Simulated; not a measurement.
# EuAgP: which moments are parallel?

EuAgP in the hexagonal space group P6₃/mmc. Collinear spins, PBE+U. Arrows show the moments; their direction in space is only a way to draw them. Other atoms are drawn small. Thin lines mark a cell that repeats in the calculation.

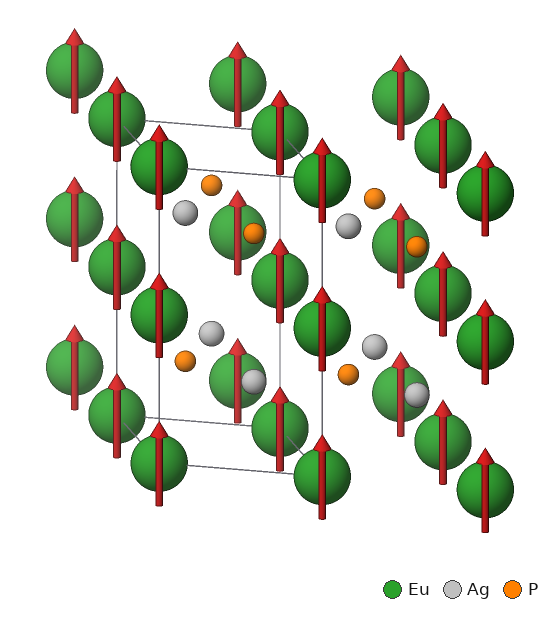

The Eu atoms carry 6.91 μB each, as the program attributes them to the atoms. All Eu moments point the same way: the order is ferromagnetic. One run doesn't tell whether another order has a lower energy.

The run (SCF, PBE+U, spin-polarised, EuAgP, 6 atoms, k-mesh 12×12×6, cutoff 420 eV) took 50 s on 4 threads of Arm Neoverse V2, shared host.
